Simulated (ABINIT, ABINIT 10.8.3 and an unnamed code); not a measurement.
# MgH2O2 (C2): one GW calculation in two programs

Aim: repeat a many-body step on MgH2O2 (C2) in a second program.

Program: ABINIT 10.8.3 and the unnamed code. Level of theory: LDA and many-body steps on it, plane waves. Results are calculated unless marked as measured.

**1. Starting point**

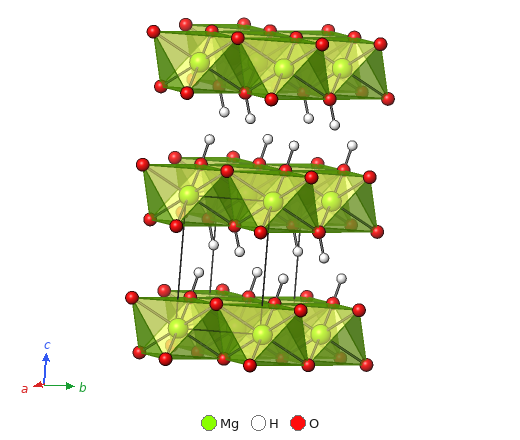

The cell as given, from a free direction (magnesium green, hydrogen white, oxygen red). 1×2×2 cells are drawn. This picture shows the conventional cell, with its axes. Some periodic images of atoms are drawn too.

The cell and positions are those that the Materials Project relaxed with its own functionals (PBE, PBE+U or r2SCAN), kept fixed.

**2. Empty states on the mesh, 4×4×2 mesh, 147 bands**

This step: ABINIT 10.8.3; DFT, LDA, plane waves, norm-conserving pseudopotentials.

The sums over transitions need many empty states on a uniform mesh; this step solves for them.

Input file run.abi:

```
acell 3*1.0 Angstrom
rprim 
  2.757685000000 -1.585117000000 0.000000000000
  2.757685000000 1.585117000000 0.000000000000
  -0.421957000000 0.000000000000 4.872083000000
ntypat 3
znucl 12 1 8
natom 5
typat 1 2 2 3 3
xred 
  0.969525000000 0.030475000000 -0.000000000000
  0.192992000000 0.412424000000 0.592471000000
  0.587576000000 0.807008000000 0.407529000000
  0.283862000000 0.341340000000 0.784642000000
  0.658660000000 0.716138000000 0.215358000000
pp_dirpath "pseudos"
pseudos "Mg.upf, H.upf, O.upf"
ecut 38
ngkpt 4 4 2
nshiftk 1
shiftk 0 0 0
kptopt 1
chksymbreak 0
irdden 1
istwfk *1
nband 147
prtvol 0
optdriver 6
gwr_task "HDIAGO"
paral_kgb 0
occopt 1
indata_prefix "in"
outdata_prefix "out"
tmpdata_prefix "tmp"
```

Command:

```sh
$ OMP_NUM_THREADS=1 mpirun -n 4 abinit run.abi > log
```

The log of the run:

```text
.Version 10.8.3 of ABINIT. v10.8.2 released Aug 2026.

 Symmetries : space group C2 (#  5); Bravais mC (1-face-center monocl.)
[... echo of the input left out ...]
== DATASET  1 ==================================================================
-   mpi_nproc: 4, omp_nthreads: 1 (-1 if OMP is not activated)

--- !DatasetInfo
iteration_state: {dtset: 1, }
dimensions: {natom: 5, nkpt: 14, mband: 147, nsppol: 1, nspinor: 1, nspden: 1, mpw: 3246, }
cutoff_energies: {ecut:  38.0, pawecutdg:  -1.0, }
[...]
Direct band gap semiconductor
 Fundamental gap:     3.968 (eV)
   VBM:     0.279 (eV) at k: [ 0.0000E+00,  0.0000E+00,  0.0000E+00]
   CBM:     4.247 (eV) at k: [ 0.0000E+00,  0.0000E+00,  0.0000E+00]
 Direct gap:         3.968 (eV) at k: [ 0.0000E+00,  0.0000E+00,  0.0000E+00]

== END DATASET(S) ==============================================================
================================================================================

 -outvars: echo values of variables after computation  --------
           etotal      0.0000000000E+00
            nband         147
             nkpt          14
          spgroup           5
 [... the other variables as echoed above ...]

 Calculation completed.
```

Run time: 82 s. Hardware: 4 MPI ranks of Arm Neoverse V2, shared host; peak memory 2.5 GiB.

Numbers from this step:

| Item | Value |
| --- | --- |
| gap | 3.968 eV |
| k of the valence top | 0, 0, 0 |
| k of the conduction bottom | 0, 0, 0 |
| least direct gap | 3.968 eV |
| k points computed | 14 |
| lowest point of the top converged band, above the valence top | 112.6773 eV |

On this mesh the gap is 3.968 eV.

The density comes from a self-consistent run that is not shown.

**3. Screening, 4×4×2 mesh, 63 bands, screening to 141.5 eV**

The RPA dielectric matrix is built and inverted for each q.

This step: RPA screening on LDA, plane waves, norm-conserving pseudopotentials.

Edit run.abi of step 2 so:

```diff
@@ -23,10 +23,11 @@
 chksymbreak 0
-irdden 1
 istwfk *1
-nband 147
-prtvol 0
-optdriver 6
-gwr_task "HDIAGO"
-paral_kgb 0
 occopt 1
+irdwfk 1
+optdriver 3
+nband 63
+ecuteps 5.2
+inclvkb 2
+awtr 1
+symchi 1
 indata_prefix "in"
```

The log of the run:

```text
.Version 10.8.3 of ABINIT. v10.8.2 released Aug 2026.

 Symmetries : space group C2 (#  5); Bravais mC (1-face-center monocl.)
[... echo of the input left out ...]
== DATASET  1 ==================================================================
-   mpi_nproc: 4, omp_nthreads: 1 (-1 if OMP is not activated)

--- !DatasetInfo
iteration_state: {dtset: 1, }
dimensions: {natom: 5, nkpt: 14, mband: 63, nsppol: 1, nspinor: 1, nspden: 1, mpw: 3246, }
cutoff_energies: {ecut:  38.0, pawecutdg:  -1.0, }
electrons: {nelect:   2.40000000E+01, charge:   0.00000000E+00, occopt:   1.00000000E+00, tsmear:   1.00000000E-02, }

 SCREENING: Calculation of the susceptibility and dielectric matrices

 Based on a program developped by R.W. Godby, V. Olevano, G. Onida, and L. Reining.
 Incorporated in ABINIT by V. Olevano, G.-M. Rignanese, and M. Torrent.
.Using double precision arithmetic ; gwpc =  8

[... cell and pseudopotentials left out ...]
--------------------------------------------------------------------------------

 ==== K-mesh for the wavefunctions ====
 Number of points in the irreducible wedge :    14
[... list of points left out ...]
 Together with  2 symmetry operations and time-reversal symmetry
 yields    32 points in the full Brillouin Zone.

 ==== Q-mesh for the screening function ====
 Number of points in the irreducible wedge :    14
[... list of points left out ...]
 Together with  2 symmetry operations and time-reversal symmetry
 yields    32 points in the full Brillouin Zone.

 setmesh: FFT mesh size selected  =    24x   24x   36
          total number of points  =        20736

 vcoul_init : cutoff-mode = AUXILIARY_FUNCTION
 q-points for optical limit:   1
     1)      0.000010    0.000020    0.000030

- screening: taking advantage of time-reversal symmetry
- Maximum band index for partially occupied states nbvw = 12
- Remaining bands to be divided among processors   nbcw = 51
- Number of bands treated by each node ~12

 Number of electrons calculated from density =   24.0000; Expected =   24.0000
 average of density, n =  0.083496
 r_s =    1.4193
 omega_plasma =   27.8732 [eV]

 calculating chi0 at frequencies [eV] :
  1    0.000000E+00    0.000000E+00
  2    0.000000E+00    2.787325E+01

--------------------------------------------------------------------------------
  q-point number  1        q = ( 0.000000, 0.000000, 0.000000) [r.l.u.]
--------------------------------------------------------------------------------
[... chi0 elements left out ...]
 For q-point:  0.000010 0.000020 0.000030
  dielectric constant =   2.5999
  dielectric constant without local fields =   2.8189

  Average fulfillment of the sum rule on Im[epsilon] for q-point    1 :     48.24  [%]
[... wings left out ...]
  q-point number  2        q = ( 0.250000, 0.000000, 0.000000) [r.l.u.]
--------------------------------------------------------------------------------
[... chi0 elements left out ...]
  Average fulfillment of the sum rule on Im[epsilon] for q-point    2 :     57.49  [%]

 [... 12 further q-points ...]
```

The job ended after 19 s (4 MPI ranks; peak memory 0.85 GiB; 74 s of CPU time).

This step gave:

```yaml
eps_infinity_with_local_fields_on_this_mesh_along_the_program_s_q_direction: 2.600
the_same_without_local_fields: 2.819
plasma_frequency: 27.87 eV
plane_waves_in_the_screening_matrix: 157
```

Local fields lower ε∞ by 8 %. On a Γ-centred mesh this coarse the value itself is usually too large, while a short band sum pulls it down.

**4. ABINIT, norm-conserving, Godby-Needs plasmon pole**

The self-energy is evaluated for the states that the input lists, and the levels follow from it, in one-shot runs by the linearised quasiparticle equation.

This step: G0W0 on LDA, plane waves, norm-conserving pseudopotentials.

Edit run.abi of step 3 so:

```diff
@@ -26,8 +26,15 @@
 irdwfk 1
-optdriver 3
+optdriver 4
 nband 63
+gwcalctyp 0
+ecutsigx 38
+symsigma 1
+nkptgw 1
+kptgw 
+  0.0000000000 0.0000000000 0.0000000000
+bdgw 
+  11 14
 ecuteps 5.2
-inclvkb 2
-awtr 1
-symchi 1
+irdscr 1
+ppmodel 1
 indata_prefix "in"
```

The log of the run:

```text
.Version 10.8.3 of ABINIT. v10.8.2 released Aug 2026.

 Symmetries : space group C2 (#  5); Bravais mC (1-face-center monocl.)
[... echo of the input left out ...]
== DATASET  1 ==================================================================
-   mpi_nproc: 4, omp_nthreads: 1 (-1 if OMP is not activated)

--- !DatasetInfo
iteration_state: {dtset: 1, }
dimensions: {natom: 5, nkpt: 14, mband: 63, nsppol: 1, nspinor: 1, nspden: 1, mpw: 3246, }
cutoff_energies: {ecut:  38.0, pawecutdg:  -1.0, }
electrons: {nelect:   2.40000000E+01, charge:   0.00000000E+00, occopt:   1.00000000E+00, tsmear:   1.00000000E-02, }

 SIGMA: Calculation of the GW corrections

 Based on a program developped by R.W. Godby, V. Olevano, G. Onida, and L. Reining.
 Incorporated in ABINIT by V. Olevano, G.-M. Rignanese, and M. Torrent.
.Using double precision arithmetic ; gwpc =  8

[... cell and pseudopotentials left out ...]
--------------------------------------------------------------------------------

 ==== K-mesh for the wavefunctions ====
 Number of points in the irreducible wedge :    14
[... list of points left out ...]
 Together with  2 symmetry operations and time-reversal symmetry
 yields    32 points in the full Brillouin Zone.

 ==== Q-mesh for screening function ====
 Number of points in the irreducible wedge :    14
[... list of points left out ...]
 Together with  2 symmetry operations and time-reversal symmetry
 yields    32 points in the full Brillouin Zone.

 vcoul_init : cutoff-mode = AUXILIARY_FUNCTION
 q-points for optical limit:   1
     1)      0.000010    0.000020    0.000030
 setmesh: FFT mesh size selected  =    36x   36x   54
          total number of points  =        69984

 Number of electrons calculated from density =   24.0000; Expected =   24.0000
 average of density, n =  0.083496
 r_s =    1.4193
 omega_plasma =   27.8732 [eV]

 === KS Band Gaps ===
  >>>> For spin  1
   Minimum direct gap =   3.9678 [eV], located at k-point      :   0.0000  0.0000  0.0000
   Fundamental gap    =   3.9678 [eV], Top of valence bands at :   0.0000  0.0000  0.0000
                                       Bottom of conduction at :   0.0000  0.0000  0.0000
 SIGMA fundamental parameters:
 PLASMON POLE MODEL  1
 number of plane-waves for SigmaX                 3215
 number of plane-waves for SigmaC and W            157
 number of plane-waves for wavefunctions          3215
 number of bands                                    63
 number of independent spin polarizations            1
 number of spinorial components                      1
 number of k-points in IBZ                          14
 number of q-points in IBZ                          14
 number of symmetry operations                       2
 number of k-points in BZ                           32
 number of q-points in BZ                           32
 number of frequencies for dSigma/dE                 9
 frequency step for dSigma/dE [eV]                0.25
 number of omega for Sigma on real axis              0
 max omega for Sigma on real axis  [eV]           0.00
 zcut for avoiding poles [eV]                     0.10

 EPSILON^-1 parameters (SCR file):
 dimension of the eps^-1 matrix on file            157
 dimension of the eps^-1 matrix used               157
 number of plane-waves for wavefunctions          3215
 number of bands                                    63
 number of q-points in IBZ                          14
 number of frequencies                               2
 number of real frequencies                          1
 number of imag frequencies                          1

 matrix elements of self-energy operator (all in [eV])

 Perturbative Calculation

--- !SelfEnergy_ee
iteration_state: {dtset: 1, }
kpoint     : [   0.000,    0.000,    0.000, ]
spin       : 1
KS_gap     :    3.968
QP_gap     :    6.881
Delta_QP_KS:    2.913
data: !SigmaeeData |
     Band     E0 <VxcDFT>   SigX SigC(E0)      Z dSigC/dE  Sig(E)    E-E0       E
       11   0.244 -19.618 -25.623   4.344   0.805  -0.242 -20.955  -1.337  -1.092
       12   0.279 -19.664 -25.588   4.301   0.805  -0.243 -20.970  -1.306  -1.027
       13   4.247 -11.595  -6.750  -2.981   0.862  -0.160  -9.988   1.607   5.854
       14   8.714  -9.711  -4.378  -3.333   0.871  -0.148  -7.969   1.742  10.456

== END DATASET(S) ==============================================================
================================================================================

 -outvars: echo values of variables after computation  --------
           etotal      0.0000000000E+00
            nband          63
             nkpt          14
          spgroup           5
 [... the other variables as echoed above ...]

 Calculation completed.
```

Wall time 3.1 s (4 MPI ranks); peak memory 0.58 GiB.

Numbers from this step:

- G0W0 gap on the points computed: 6.881 eV
- starting gap on the mesh: 3.968 eV
- k of the valence top: 0, 0, 0
- k of the conduction bottom: 0, 0, 0
- Z at the valence top: 0.805
- Z at the conduction bottom: 0.862
- least direct G0W0 gap on the computed points: 6.881 eV

The gap on the mesh goes from 3.97 eV to 6.88 eV, a correction of +2.91 eV.

**5. Screening, 4×4×2 mesh, 63 bands, screening to 141.5 eV**

This step: RPA screening on LDA, plane waves, norm-conserving pseudopotentials.

Edit run.abi of step 4 so:

```diff
@@ -26,15 +26,14 @@
 irdwfk 1
-optdriver 4
+optdriver 3
 nband 63
-gwcalctyp 0
-ecutsigx 38
-symsigma 1
-nkptgw 1
-kptgw 
-  0.0000000000 0.0000000000 0.0000000000
-bdgw 
-  11 14
 ecuteps 5.2
-irdscr 1
-ppmodel 1
+inclvkb 2
+awtr 1
+symchi 1
+gwcalctyp 2
+nfreqre 16
+freqremax 40 eV
+nfreqim 8
+spmeth 1
+nomegasf 120
 indata_prefix "in"
```

The log of the run:

```text
.Version 10.8.3 of ABINIT. v10.8.2 released Aug 2026.

 Symmetries : space group C2 (#  5); Bravais mC (1-face-center monocl.)
[... echo of the input left out ...]
== DATASET  1 ==================================================================
-   mpi_nproc: 4, omp_nthreads: 1 (-1 if OMP is not activated)

--- !DatasetInfo
iteration_state: {dtset: 1, }
dimensions: {natom: 5, nkpt: 14, mband: 63, nsppol: 1, nspinor: 1, nspden: 1, mpw: 3246, }
cutoff_energies: {ecut:  38.0, pawecutdg:  -1.0, }
electrons: {nelect:   2.40000000E+01, charge:   0.00000000E+00, occopt:   1.00000000E+00, tsmear:   1.00000000E-02, }

 SCREENING: Calculation of the susceptibility and dielectric matrices

 Based on a program developped by R.W. Godby, V. Olevano, G. Onida, and L. Reining.
 Incorporated in ABINIT by V. Olevano, G.-M. Rignanese, and M. Torrent.
.Using double precision arithmetic ; gwpc =  8

[... cell and pseudopotentials left out ...]
--------------------------------------------------------------------------------

 ==== K-mesh for the wavefunctions ====
 Number of points in the irreducible wedge :    14
[... list of points left out ...]
 Together with  2 symmetry operations and time-reversal symmetry
 yields    32 points in the full Brillouin Zone.

 ==== Q-mesh for the screening function ====
 Number of points in the irreducible wedge :    14
[... list of points left out ...]
 Together with  2 symmetry operations and time-reversal symmetry
 yields    32 points in the full Brillouin Zone.

 setmesh: FFT mesh size selected  =    24x   24x   36
          total number of points  =        20736

 vcoul_init : cutoff-mode = AUXILIARY_FUNCTION
 q-points for optical limit:   1
     1)      0.000010    0.000020    0.000030

- screening: taking advantage of time-reversal symmetry
- Maximum band index for partially occupied states nbvw = 12
- Remaining bands to be divided among processors   nbcw = 51
- Number of bands treated by each node ~12

 Number of electrons calculated from density =   24.0000; Expected =   24.0000
 average of density, n =  0.083496
 r_s =    1.4193
 omega_plasma =   27.8732 [eV]

 calculating chi0 at frequencies [eV] :
  1    0.000000E+00    0.000000E+00
  2    2.666667E+00    0.000000E+00
  3    5.333333E+00    0.000000E+00
[...]
23    0.000000E+00    7.098831E+01
 24    0.000000E+00    9.995232E+01

--------------------------------------------------------------------------------
  q-point number  1        q = ( 0.000000, 0.000000, 0.000000) [r.l.u.]
--------------------------------------------------------------------------------
[... chi0 elements left out ...]
  [... further frequencies ...]

 No. of calculated frequencies >  15, stop printing
 For q-point:  0.000010 0.000020 0.000030
  dielectric constant =   2.6077
  dielectric constant without local fields =   2.8277

  Average fulfillment of the sum rule on Im[epsilon] for q-point    1 :     48.24  [%]
[... wings left out ...]
  q-point number  2        q = ( 0.250000, 0.000000, 0.000000) [r.l.u.]
--------------------------------------------------------------------------------
[... chi0 elements left out ...]
  [... further frequencies ...]

 No. of calculated frequencies >  15, stop printing
  Average fulfillment of the sum rule on Im[epsilon] for q-point    2 :     57.49  [%]

 [... 12 further q-points ...]
```

The job ended after 23 s (4 MPI ranks; peak memory 1 GiB).

Numbers from this step:

| Item | Value |
| --- | --- |
| ε∞ with local fields, on this mesh, along the program's q direction | 2.608 |
| the same without local fields | 2.828 |
| plasma frequency | 27.87 eV |
| plane waves in the screening matrix | 157 |

(Continued in part 2 of 2.)

[Paths, hosts, dates, memory and timing lines, banners, echoed tables and standing remarks are left out of the program output.]

[Logs are printed without paths, hosts, clocks, repeated set-up lines and the standing remarks that a program may print on its own settings, such as how far it seeks lower states.]

[Runs of the session that timed out or met a known fault of the program may be left out.]

[Hosts, paths, dates, database ids (printed as entryN), source tags and the programs' standing remarks are cut or masked in the printed files.]

[G0W0 gaps are taken among the corrected bands and points alone; a level outside them can change the order at an edge.]

[Where the unnamed code stands beside ABINIT at settings called matched, ABINIT's density can come from a denser mesh and the files from another edition; pairs whose starting gaps differed by over 0.03 eV were left out, so agreement reads better than it is.]
